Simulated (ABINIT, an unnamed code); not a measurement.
**Barium (Im-3m): electron-phonon coupling**

Aim: phonons of metallic Barium (Im-3m) and how strongly they couple to the electrons.

Main program and level: ABINIT 10.8.3; DFT PBE, scalar-relativistic, plane waves, PseudoDojo norm-conserving pseudopotentials.

The database entry behind the starting cell differs from later determinations by our own check (0.1 to 0.3 % short, probably kX units), so it need not match the best structure at ambient conditions.

## 1. Starting point

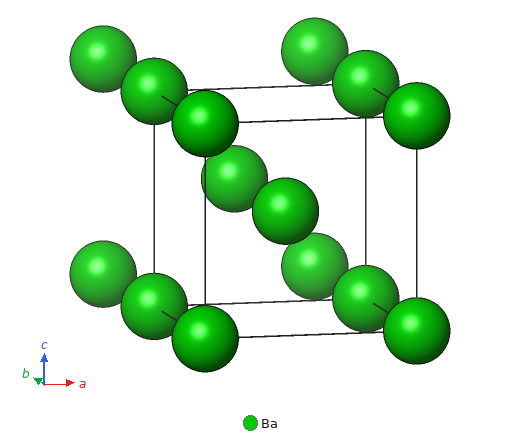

The cell as given, slightly off an axis (barium green). 1×2×1 cells are drawn. This picture shows the conventional cell, with its axes. Some periodic images of atoms are drawn too.

Coordinates:

```cif
data_structure
_symmetry_space_group_name_H-M 'P 1'
_symmetry_Int_Tables_number 1
_cell_length_a 4.3414
_cell_length_b 4.3414
_cell_length_c 4.3414
_cell_angle_alpha 109.471
_cell_angle_beta 109.471
_cell_angle_gamma 109.471
_cell_volume 62.99
loop_
_atom_site_label
_atom_site_type_symbol
_atom_site_fract_x
_atom_site_fract_y
_atom_site_fract_z
_atom_site_occupancy
Ba1 Ba 0.00000 0.00000 0.00000 1
```

## 2. A first look

A first run with smearing and empty bands tells whether the crystal has a gap, which decides between fixed occupations and smearing later on.

The input, probe.abi:

```
# ground state
tolvrs 1.0d-08
prtden 1
prtwf 1

# basis, mesh and filling
ecut 21.5
ngkpt 6 6 6
nshiftk 1
shiftk 0.0 0.0 0.0
istwfk *1
occopt 7
tsmear 0.005
nband 11
nstep 100
diemac 9.0
prtebands 0
prtgsr 0

# cell and atoms
acell 8.204029311 8.204029311 8.204029311
rprim 
    -0.5773502692 0.5773502692 0.5773502692
    0.5773502692 -0.5773502692 0.5773502692
    0.5773502692 0.5773502692 -0.5773502692
ntypat 1
znucl 56
natom 1
typat 1
xred 
    0.0 0.0 0.0
pp_dirpath "./pseudo"
pseudos "Ba.upf"
```

Launch:

```console
$ OMP_NUM_THREADS=1 mpirun -n 4 abinit probe.abi > probe.log
```

Numbers of over 12 decimals in the logs are rounded to 6 here.

probe.abo, the main output file:

```text
[banners, grids, parts of the stress and lines that vanish by symmetry left out]
- input  file    -> probe.abi
- output file    -> probe.abo
- root for input  files -> probei
[...]
Symmetries : space group Im -3 m (#229); Bravais cI (body-center cubic)
[...]
mpw =        2038          nfft =       46656          nkpt =          16
[...]
== DATASET  1 ==================================================================
[...]
cutoff_energies: {ecut:  21.5, pawecutdg:  -1.0, }
[...]
ETOT  1  -28.084384708200    -2.808E+01 1.836E-02 5.686E-01
 ETOT  2  -28.090067452755    -5.683E-03 3.709E-04 5.658E-02
 ETOT  3  -28.090073048317    -5.596E-06 2.288E-04 2.593E-03
 ETOT  4  -28.090073414635    -3.663E-07 1.086E-04 1.243E-04
 ETOT  5  -28.090073430822    -1.619E-08 2.271E-05 2.687E-06
 ETOT  6  -28.090073431294    -4.723E-10 6.258E-05 1.395E-08
 ETOT  7  -28.090073431296    -1.695E-12 3.885E-06 2.732E-10
 At SCF step    7       vres2   =  2.73E-10 < tolvrs=  1.00E-08 =>converged.
[...]
sigma(1 1)= -4.99181302E-06  sigma(3 2)=  0.00000000E+00
  sigma(2 2)= -4.99181302E-06  sigma(3 1)=  0.00000000E+00
  sigma(3 3)= -4.99181302E-06  sigma(2 1)=  0.00000000E+00
[...]
convergence: {deltae: -1.695E-12, res2:  2.732E-10, residm:  3.885E-06, diffor: null, }
etotal    :  -2.80900734E+01
[...]
sigma(1 1)= -4.99181302E-06  sigma(3 2)=  0.00000000E+00
  sigma(2 2)= -4.99181302E-06  sigma(3 1)=  0.00000000E+00
  sigma(3 3)= -4.99181302E-06  sigma(2 1)=  0.00000000E+00
[...]
- sigma(1 1)= -1.46864210E-01  sigma(3 2)=  0.00000000E+00
- sigma(2 2)= -1.46864210E-01  sigma(3 1)=  0.00000000E+00
- sigma(3 3)= -1.46864210E-01  sigma(2 1)=  0.00000000E+00
[...]
fcart     -0.0000000000E+00 -0.0000000000E+00 -0.0000000000E+00
           strten     -4.9918130227E-06 -4.9918130227E-06 -4.9918130227E-06
================================================================================

[key lines of the parts left out:]
pressure_GPa:   1.4686E-01
```

It took 3.1 s on 4 MPI ranks of Arm Neoverse V2, shared host; 12 s of CPU time.

This step gave:

```yaml
volume_per_atom: 62.99 Å³
pressure: 0.1469 GPa
gap_on_the_k_mesh: 0 eV
```

No gap opens on this mesh, so smearing is kept; the printed pressure holds the stress of the finite basis too.

## 3. Relaxation

The harmonic expansion needs vanishing forces, and a free crystal bears no stress, so cell and atoms are brought to rest. Stress is more sensitive to the basis than forces are: the last 3 Ha under the cutoff are smoothed with ecutsm, and the cutoff is raised above that of the later runs.

The input, relax.abi:

```
# relaxation
ionmov 2
optcell 2
dilatmx 1.08
ntime 40
tolmxf 1.0d-05
tolvrs 1.0d-14
prtwf 0
prtden 0
chksymtnons 0

# basis, mesh and filling
ecut 28.0
ecutsm 3.0
ngkpt 8 8 8
nshiftk 1
shiftk 0.0 0.0 0.0
istwfk *1
occopt 7
tsmear 0.01
nband 11
nstep 100
diemac 1000000.0
prtebands 0
prtgsr 0

# cell and atoms
acell 8.204029311 8.204029311 8.204029311
rprim 
    -0.5773502692 0.5773502692 0.5773502692
    0.5773502692 -0.5773502692 0.5773502692
    0.5773502692 0.5773502692 -0.5773502692
ntypat 1
znucl 56
natom 1
typat 1
xred 
    0.0 0.0 0.0
pp_dirpath "./pseudo"
pseudos "Ba.upf"
```

Launch:

```console
$ OMP_NUM_THREADS=1 mpirun -n 4 abinit relax.abi > relax.log
```

relax.abo, the main output file:

```text
[banners, grids, parts of the stress and lines that vanish by symmetry left out]
- input  file    -> relax.abi
- output file    -> relax.abo
- root for input  files -> relaxi
[...]
Symmetries : space group Im -3 m (#229); Bravais cI (body-center cubic)
[...]
mpw =        3812          nfft =       91125          nkpt =          29
[...]
== DATASET  1 ==================================================================
[...]
cutoff_energies: {ecut:  28.0, pawecutdg:  -1.0, }
[...]
ETOT  1  -28.084114932175    -2.808E+01 3.628E-02 1.016E+00
 ETOT  2  -28.090997422948    -6.882E-03 3.071E-03 1.131E-01
 ETOT  3  -28.091002379111    -4.956E-06 5.633E-04 5.423E-03
 ETOT  4  -28.091002723292    -3.442E-07 3.139E-04 3.995E-04
 ETOT  5  -28.091002746249    -2.296E-08 9.460E-05 8.929E-06
[...]
At SCF step   10       vres2   =  1.43E-15 < tolvrs=  1.00E-14 =>converged.
[...]
sigma(1 1)= -2.71784900E-06  sigma(3 2)=  0.00000000E+00
  sigma(2 2)= -2.71784900E-06  sigma(3 1)=  0.00000000E+00
  sigma(3 3)= -2.71784900E-06  sigma(2 1)=  0.00000000E+00
[...]
convergence: {deltae:  1.847E-13, res2:  1.433E-15, residm:  1.816E-05, diffor: null, }
etotal    :  -2.80910027E+01
[...]
ETOT  1  -28.091002973858    -2.809E+01 5.935E-06 7.497E-04
[...]
At SCF step    8       vres2   =  1.60E-16 < tolvrs=  1.00E-14 =>converged.
[...]
sigma(1 1)= -2.64333936E-06  sigma(3 2)=  0.00000000E+00
  sigma(2 2)= -2.64333936E-06  sigma(3 1)=  0.00000000E+00
  sigma(3 3)= -2.64333936E-06  sigma(2 1)=  0.00000000E+00
[...]
convergence: {deltae:  1.350E-13, res2:  1.605E-16, residm:  1.361E-07, diffor: null, }
etotal    :  -2.80910030E+01
[...]
ETOT  1  -28.090941092623    -2.809E+01 1.035E-06 9.680E-01
[...]
ETOT  8  -28.091007961119    -8.029E-13 4.408E-09 2.071E-13
 ETOT  9  -28.091007961119    -1.350E-13 5.405E-09 1.243E-15
 At SCF step    9       vres2   =  1.24E-15 < tolvrs=  1.00E-14 =>converged.
[...]
sigma(1 1)= -1.59932389E-08  sigma(3 2)=  0.00000000E+00
  sigma(2 2)= -1.59932389E-08  sigma(3 1)=  0.00000000E+00
  sigma(3 3)= -1.59932389E-08  sigma(2 1)=  0.00000000E+00
[...]
convergence: {deltae: -1.350E-13, res2:  1.243E-15, residm:  5.405E-09, diffor: null, }
etotal    :  -2.80910080E+01
[...]
At Broyd/MD step   3, gradients are converged :
[...]
sigma(1 1)= -1.59932389E-08  sigma(3 2)=  0.00000000E+00
  sigma(2 2)= -1.59932389E-08  sigma(3 1)=  0.00000000E+00
  sigma(3 3)= -1.59932389E-08  sigma(2 1)=  0.00000000E+00
[...]
- sigma(1 1)= -4.70537333E-04  sigma(3 2)=  0.00000000E+00
- sigma(2 2)= -4.70537333E-04  sigma(3 1)=  0.00000000E+00
- sigma(3 3)= -4.70537333E-04  sigma(2 1)=  0.00000000E+00
[...]
fcart     -0.0000000000E+00 -0.0000000000E+00 -0.0000000000E+00
           strten     -1.5993238868E-08 -1.5993238867E-08 -1.5993238866E-08
================================================================================

[key lines of the parts left out:]
pressure_GPa:   4.7054E-04
Total energy (etotal) [Ha]= -2.80910079611189E+01
```

Elapsed: 27 s, on 4 MPI ranks.

Relaxation path:

| step | energy less that of the first step (eV) | largest force (eV/Å) | volume (Å³) |
| --- | --- | --- | --- |
| 1 | 0.0000 | 0.0000 | 62.99 |
| 2 | 0.0000 | 0.0000 | 63.00 |
| 3 | -0.0001 | 0.0000 | 63.56 |

| conventional cell, symmetrised | before | after | change |
| --- | --- | --- | --- |
| a (Å) | 5.013 | 5.028 | +0.3 % |
| b (Å) | 5.013 | 5.028 | +0.3 % |
| c (Å) | 5.013 | 5.028 | +0.3 % |
| volume (Å³/atom) | 62.99 | 63.56 | +0.9 % |

The relaxed structure:

```xyz
1
Lattice="-2.5140 2.5140 2.5140 2.5140 -2.5140 2.5140 2.5140 2.5140 -2.5140" Properties=species:S:1:pos:R:3 pbc="T T T"
Ba    0.0000    0.0000    0.0000
```

Numbers from this step:

```yaml
volume_per_atom: 63.56 Å³
pressure: 4.71e-4 GPa
```

The volume changes by +0.9 % in this run and stands +0.9 % from the first cell.

## 4. Self-consistent run for the response

The response is built on these wavefunctions, so the potential is converged far more tightly than an energy would need. Smearing stays on, as the first look found no gap above 0.3 eV.

The input, gs.abi:

```
# ground state
tolvrs 1.0d-16
prtden 1
prtwf 1

# basis, mesh and filling
ecut 21.5
ngkpt 8 8 8
nshiftk 1
shiftk 0.0 0.0 0.0
istwfk *1
occopt 7
tsmear 0.01
nband 11
nstep 100
diemac 1000000.0
prtebands 0
prtgsr 0

# cell and atoms
acell 8.228642739 8.228642739 8.228642739
rprim 
    -0.5773502692 0.5773502692 0.5773502692
    0.5773502692 -0.5773502692 0.5773502692
    0.5773502692 0.5773502692 -0.5773502692
ntypat 1
znucl 56
natom 1
typat 1
xred 
    0.0 0.0 0.0
pp_dirpath "./pseudo"
pseudos "Ba.upf"
```

Launch:

```console
$ OMP_NUM_THREADS=1 mpirun -n 4 abinit gs.abi > gs.log
```

gs.abo, the main output file:

```text
[banners, grids, parts of the stress and lines that vanish by symmetry left out]
- input  file    -> gs.abi
- output file    -> gs.abo
- root for input  files -> gsi
[...]
Symmetries : space group Im -3 m (#229); Bravais cI (body-center cubic)
[...]
mpw =        2093          nfft =       46656          nkpt =          29
[...]
== DATASET  1 ==================================================================
[...]
cutoff_energies: {ecut:  21.5, pawecutdg:  -1.0, }
[...]
ETOT  1  -28.085346124114    -2.809E+01 2.181E-02 5.713E-01
 ETOT  2  -28.090987154414    -5.641E-03 1.282E-03 6.140E-02
 ETOT  3  -28.090993192042    -6.038E-06 2.511E-04 3.796E-03
 ETOT  4  -28.090993631157    -4.391E-07 1.423E-04 2.221E-04
 ETOT  5  -28.090993657350    -2.619E-08 1.954E-05 4.295E-06
[...]
ETOT 10  -28.090993658046     5.116E-13 3.541E-06 9.143E-16
 ETOT 11  -28.090993658047    -4.192E-13 5.503E-06 3.676E-18
 At SCF step   11       vres2   =  3.68E-18 < tolvrs=  1.00E-16 =>converged.
[...]
sigma(1 1)=  2.78173328E-07  sigma(3 2)=  0.00000000E+00
  sigma(2 2)=  2.78173328E-07  sigma(3 1)=  0.00000000E+00
  sigma(3 3)=  2.78173328E-07  sigma(2 1)=  0.00000000E+00
[...]
convergence: {deltae: -4.192E-13, res2:  3.676E-18, residm:  5.503E-06, diffor: null, }
etotal    :  -2.80909937E+01
[...]
sigma(1 1)=  2.78173328E-07  sigma(3 2)=  0.00000000E+00
  sigma(2 2)=  2.78173328E-07  sigma(3 1)=  0.00000000E+00
  sigma(3 3)=  2.78173328E-07  sigma(2 1)=  0.00000000E+00
[...]
- sigma(1 1)=  8.18414187E-03  sigma(3 2)=  0.00000000E+00
- sigma(2 2)=  8.18414187E-03  sigma(3 1)=  0.00000000E+00
- sigma(3 3)=  8.18414187E-03  sigma(2 1)=  0.00000000E+00
[...]
fcart     -0.0000000000E+00 -0.0000000000E+00 -0.0000000000E+00
           strten      2.7817332796E-07  2.7817332796E-07  2.7817332796E-07
================================================================================

[key lines of the parts left out:]
pressure_GPa:  -8.1841E-03
```

Elapsed: 6 s, on 4 MPI ranks.

Numbers from this step:

```
pressure : -0.008184 GPa
```

The cell stands at -0.0082 GPa, close enough for phonons.

[end of part 1 of 6]

[Host names and launcher messages were left out of these logs when they were recorded.]

[Logs are printed without paths, hosts, clocks, repeated set-up lines and the standing remarks that a program may print on its own settings, such as how far it seeks lower states.]

[Hosts, paths, dates, database ids (printed as entryN), source tags and the programs' standing remarks are cut or masked in the printed files.]
